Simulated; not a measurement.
AlGa3N4: geometry relaxation (part 1 of 2)

AlGa3N4 (P-43m, 16 atoms in the cell), computed with DFT r2SCAN, scalar-relativistic, plane waves, PAW, no spin polarisation.

The structure derives from a Materials Project entry. It belongs to a series of runs on one base structure; here: 0 of 6 Ga sites taken by Fe, cell and atoms relaxed. Figures and captions count atoms from 1; the log counts them from 0 in places.

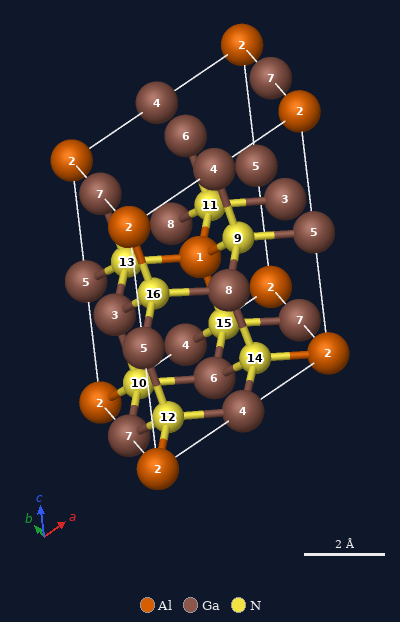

Figure 1. The structure as given in the input (ball-and-stick view of the cell of the calculation, seen slightly off an axis; atoms are numbered from 1 in the order of the input). An atom can appear more than once, as a periodic image. Near neighbours in the periodic cell (some may lie outside the picture): Al has 4 N at 1.89 Å; Ga has 4 N at 1.95 Å; N has 1 Al at 1.89 Å and 3 Ga at 1.95 Å.

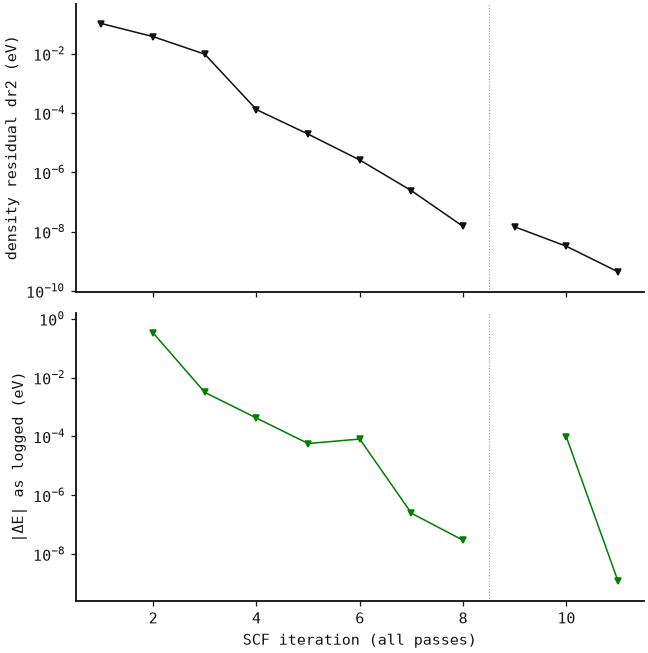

Figure 2. Convergence of the self-consistent field: density residual dr2 and size of the energy change against the SCF iteration. The dotted lines part the SCF passes of the relaxation: geometry steps, rejected trials and re-solves on a re-selected basis. The passes take 8 and 3 iterations.

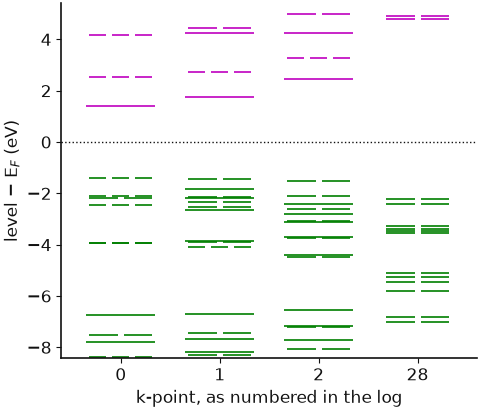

Figure 3. Kohn–Sham levels near the Fermi level (dotted) at the few k-points that the log prints; levels within 0.02 eV of each other stand side by side. Among these points the highest filled and lowest empty levels are 2.82 eV apart, which is the gap on the mesh.

The input that produced these results follows, with the program's output.

**Input**
```yaml
crystal:
  lattice:
    - [-4.4653444451, 4.4653444451, 0.0]
    - [0.0, 4.4653444451, -4.4653444451]
    - [-4.4653444451, 0.0, -4.4653444451]
  atoms:
    - { symbol: Al, position: [0.5, 0.5, 0.5] }
    - { symbol: Al, position: [0.0, 0.0, 0.0] }
    - { symbol: Ga, position: [0.0, 0.5, 0.5] }
    - { symbol: Ga, position: [0.5, 0.0, 0.0] }
    - { symbol: Ga, position: [0.0, 0.0, 0.5] }
    - { symbol: Ga, position: [0.5, 0.5, 0.0] }
    - { symbol: Ga, position: [0.0, 0.5, 0.0] }
    - { symbol: Ga, position: [0.5, 0.0, 0.5] }
    - { symbol: "N", position: [0.6223244725, 0.1330265826, 0.6223244725] }
    - { symbol: "N", position: [0.1223244725, 0.6330265826, 0.1223244725] }
    - { symbol: "N", position: [0.6223244725, 0.6223244725, 0.6223244725] }
    - { symbol: "N", position: [0.1223244725, 0.1223244725, 0.1223244725] }
    - { symbol: "N", position: [0.1330265826, 0.6223244725, 0.6223244725] }
    - { symbol: "N", position: [0.6330265826, 0.1223244725, 0.1223244725] }
    - { symbol: "N", position: [0.6223244725, 0.6223244725, 0.1330265826] }
    - { symbol: "N", position: [0.1223244725, 0.1223244725, 0.6330265826] }
basis:
  ecutwfc: 500
kpoints:
  mp_grid: { grid: [8, 8, 8] }
hamiltonian:
  xc: r2scan
scf:
  occupations: { method: gaussian, width: 0.1 }
output:
  forces: true
  stress: true
  eigenvalues: true
relax:
  adjacent_minimum: "off"
  f_tol: 0.015
  max_steps: 60
  cell: { stress_tol: 0.15 }
```

Launch command:
```bash
dft run input.yaml --threads 2 --pin off --max-ram 5120MiB --backend cpu --events-out ev --progress --plain --runs-dir out
```

**The program's output**
```
Engine: dft, x86_64-unknown-linux-gnu
Pseudopotentials: kind: paw
Pseudopotential: Al, paw, valence charge 3, recommended cutoff 500 eV (meta_gga), Al.paw
Pseudopotential: Ga, paw, valence charge 13, recommended cutoff 500 eV (meta_gga), Ga.paw
Pseudopotential: N, paw, valence charge 5, recommended cutoff 500 eV (meta_gga), N.paw
Functional definition: r2SCAN
  parameter k0 = 0.174
  parameter k1 = 0.065
  parameter a1 = 4.9479
  exchange = r2scan_x(k0 = k0, k1 = k1, a1 = a1)
  correlation = r2scan_c
Crystal: 16 atoms, lattice volume = 178.072 Å³
Basis set: ecut = 500 eV, 4573 PW (Γ), exchange–correlation on 192×192×192 points (64 copies of the dense FFT grid, shifted against one another)
Bands: 78, of which v1, the nominal top of the filled ones, is band 62 counted from 1 (61 counted from 0)
Symmetry: 48 space group operations
Space group: P-43m (ITA 215), of the structure as read, at distance tolerance 5.6e-5 Å
k-points: 29 of 512 (time reversal used)
Non-local potential: Al, projectors of the file, l = 0: 2, l = 1: 2, l = 2: 1
Non-local potential: Ga, projectors of the file, l = 0: 2, l = 1: 2, l = 2: 3, l = 3: 1
Non-local potential: N, projectors of the file, l = 0: 2, l = 1: 2, l = 2: 1
PAW form: soft (Blöchl's): semilocal exchange-correlation on the pseudo side does not see the compensation charge
PAW frozen core: Al, regenerated for the run's functional (the file was generated under x = pbe(κ = 0.804, μ = 0.2195149727645171), c = pbe(β = 0.06672455060314922))
PAW frozen core: Ga, regenerated for the run's functional (the file was generated under x = pbe(κ = 0.804, μ = 0.2195149727645171), c = pbe(β = 0.06672455060314922))
PAW frozen core: N, regenerated for the run's functional (the file was generated under x = pbe(κ = 0.804, μ = 0.2195149727645171), c = pbe(β = 0.06672455060314922))
PAW one-centre angular grid: Al, 302 points (default); XC on 160 Gauss nodes
PAW one-centre angular grid: Ga, 590 points (default); XC on 160 Gauss nodes
PAW one-centre angular grid: N, 302 points (default); XC on 160 Gauss nodes
Initial density: superposition of atomic densities (neutral atoms: chi_scale 0, normalization atom), corrected by the library's trained network
Initial wavefunctions: pseudopotential atomic-orbital guess
Functional: x = r2scan, c = r2scan; τ floored in thin density (d = 2e-4 eV/Å³)
SCF iter   1: F=—  HF=-26914.775006 eV  |F-HF|=—  |Δ(HF+E_count)|=         —  Δρ=1.12e-2  dr2=1.05e-1  dr2_τ=8.78e-1  ethr=1.77e-3  ⟨swp⟩=7.1  Hψ=9134  notcnv=0  defer=23
preconditioner: auto → Resta (q_TF=auto, 2.569 Å⁻¹)  ε∞=4.2  [insulator: Δε(μ)=2.771 eV  Ē_g=17.277 eV  σ=0.100 eV  W_gap=1.00  n_scr=58 (ndim 8)  ℏωp=31.0 eV  f_vac=0.000  D(μ)=0.00/eV (n_scr^D=0)  ε∞_Penn≈4.2]
SCF iter   2: F=—  HF=-26915.105147 eV  |F-HF|=—  |Δ(HF+E_count)|=   3.30e-1  Δρ=5.54e-3  dr2=3.80e-2  dr2_τ=9.15e-4  ethr=8.47e-5  ⟨swp⟩=2.0  Hψ=4584  notcnv=0  defer=288
SCF iter   3: F=—  HF=-26915.102008 eV  |F-HF|=—  |Δ(HF+E_count)|=   3.14e-3  Δρ=3.39e-3  dr2=9.73e-3  dr2_τ=4.26e-4  ethr=3.06e-5  ⟨swp⟩=3.0  Hψ=4177  notcnv=0  defer=288
SCF iter   4: F=—  HF=-26915.101587 eV  |F-HF|=—  |Δ(HF+E_count)|=   4.20e-4  Δρ=3.13e-4  dr2=1.31e-4  dr2_τ=5.73e-5  ethr=7.84e-6  ⟨swp⟩=2.5  Hψ=3804  notcnv=0  defer=288
SCF iter   5: F=—  HF=-26915.101645 eV  |F-HF|=—  |Δ(HF+E_count)|=   5.71e-5  Δρ=1.40e-4  dr2=1.95e-5  dr2_τ=2.22e-6  ethr=1.05e-7  ⟨swp⟩=2.0  Hψ=3572  notcnv=0  defer=288
SCF iter   6: F=—  HF=-26915.101563 eV  |F-HF|=—  |Δ(HF+E_count)|=   8.12e-5  Δρ=3.50e-5  dr2=2.61e-6  dr2_τ=1.20e-7  ethr=1.57e-8  ⟨swp⟩=3.0  Hψ=3772  notcnv=0  defer=288
SCF iter   7: F=—  HF=-26915.101563 eV  |F-HF|=—  |Δ(HF+E_count)|=   2.44e-7  Δρ=1.16e-5  dr2=2.41e-7  dr2_τ=1.76e-8  ethr=2.11e-9  ⟨swp⟩=2.0  Hψ=3721  notcnv=0  defer=288
SCF iter   8: F=-26915.101563 eV  HF=-26915.101563 eV  |F-HF|=3.64e-9  |Δ(HF+E_count)|=   2.93e-8  Δρ=2.91e-6  dr2=1.50e-8  dr2_τ=1.59e-10  ethr=8.06e-11  ⟨swp⟩=13.1  Hψ=9489  notcnv=0
SCF 1 converged in 8 iterations: F = -26915.101563 eV  dr2 = 1.50e-8
  greatest PAW one-centre occupation: 0.995 electrons in one spin orbital (limit 2), on the Ga atom at site 7 (counted from 0), in its partial waves of l = 2
relax step   1: F+E_penalty+E_count = -26915.10156303 eV  Δ(F+E_penalty+E_count) = +0.000e0 eV  max|allowed force component| = 5.465e-4 eV/Å  Δτ_max = 0.0000 Å  P = +0.009 GPa  Ω = 178.072 Å³  (8 SCF iters, dr2 threshold 1.00e-7 eV, accepted)
Initial density: handed on by an earlier stage of this run
Initial wavefunctions: pseudopotential atomic-orbital guess (no wavefunctions were taken with the density)
iter 1 solved again at ethr=3.28e-8 eV; its pass at ethr=3.10e-3 eV (dr2=4.07e-5 eV) is discarded
SCF iter   1: F=—  HF=-26915.101658 eV  |F-HF|=—  |Δ(HF+E_count)|=         —  Δρ=2.91e-6  dr2=1.45e-8  dr2_τ=1.60e-10  ethr=3.28e-8  ⟨swp⟩=3.2  Hψ=15656  notcnv=0
preconditioner: auto → Resta (q_TF=auto, 2.569 Å⁻¹)  ε∞=4.3  [insulator: Δε(μ)=2.817 eV  Ē_g=17.157 eV  σ=0.100 eV  W_gap=1.00  n_scr=58 (ndim 8)  ℏωp=31.0 eV  f_vac=0.000  D(μ)=0.00/eV (n_scr^D=0)  ε∞_Penn≈4.3]
SCF iter   2: F=—  HF=-26915.101563 eV  |F-HF|=—  |Δ(HF+E_count)|=   9.54e-5  Δρ=1.50e-6  dr2=3.21e-9  dr2_τ=1.97e-10  ethr=1.17e-11  ⟨swp⟩=2.1  Hψ=4063  notcnv=0
SCF iter   3: F=-26915.101563 eV  HF=-26915.101563 eV  |F-HF|=1.31e-10  |Δ(HF+E_count)|=   1.19e-9  Δρ=6.00e-7  dr2=4.39e-10  dr2_τ=2.31e-11  ethr=1.16e-12  ⟨swp⟩=8.8  Hψ=7670  notcnv=0
SCF 2 converged in 3 iterations: F = -26915.101563 eV  dr2 = 4.39e-10
  greatest PAW one-centre occupation: 0.995 electrons in one spin orbital (limit 2), on the Ga atom at site 5 (counted from 0), in its partial waves of l = 2
relax step   2: F+E_penalty+E_count = -26915.10156303 eV  Δ(F+E_penalty+E_count) = -4.642e-9 eV  max|allowed force component| = 5.529e-4 eV/Å  Δτ_max = 0.0000 Å  P = +0.009 GPa  Ω = 178.072 Å³  stress off target by 9.00e-3 GPa  SCF on the basis re-selected at this cell (its energy is not comparable with the rows above)  (3 SCF iters)
basis re-selected at this cell: Δ(F+E_penalty+E_count) = -4.642e-9 eV, ΔP = -0.000 GPa vs the last step (what re-selecting the basis moved, of the pressure what is left beyond the Pulay correction that the steps carried, after the strain that the cell walked since its last selection, with what the two solves' SCF thresholds leave and, on support functions, any second-order correction that the steps lacked; it is no measure of the basis error at this ecutwfc). This SCF's stress stands 9.00e-3 GPa from its target on what of the cell is left free (relax.cell.stress_tol is 1.50e-1 GPa) and its largest allowed force component is 5.53e-4 eV/Å (relax.f_tol is 1.50e-2 eV/Å): within both
SCF converged after 3 iterations
Free energy (F): -26915.101563 eV
Harris-Foulkes:  -26915.101563 eV  (|F-HF|=1.31e-10)
Internal energy: -26915.101563 eV  (E = F + TS)
E sigma→0 (E₀):  -26915.101563 eV
Fermi energy:    10.195138 eV
--- Per-component energies (eV) ---
  E_band       = -91.902221
  E_kinetic    = 1803.429421
  E_local      = -13030.842521  (includes V_loc(G=0)·N_el)
  E_nonlocal   = 2966.972149
  E_hartree    = 5984.482805
  E_xc         = -928.296324
  E_vxc        = -1100.098789  (∫ρ·V_xc dr)
  E_paw        = -14028.332164  (= ΣΔE_a)
  E_vpaw       = -2760.228628  (= ΣTr[D̂ρ^β])
  E_aug_tail   = -0.000075  (compensation charges beyond the density's cutoff)
  E_vtau       = 59.899681  (kinetic-family band-sum trace: ∫τ·v_τ [+ j·A + Jᵃ·Aᵃ] dr)
  E_ewald      = -9678.239703
  E_core_change = -4.275152  (= ΣΔE_core)
  E_smearing   = -0.000000  (= −TS)
  E_closure    = 0.000000  (closes the sum)
  Σ components = -26915.101563   (vs F -26915.101563, Δ=0.00e0)
```

Run time: the r2SCAN cell relaxation behind this (16 atoms in its input) needed 2 min of wall time on 2 threads of Intel Xeon at 2.5 GHz (Skylake/Cascade Lake), with a peak memory of 1.1 GiB. The host was shared, and the program was a development build.
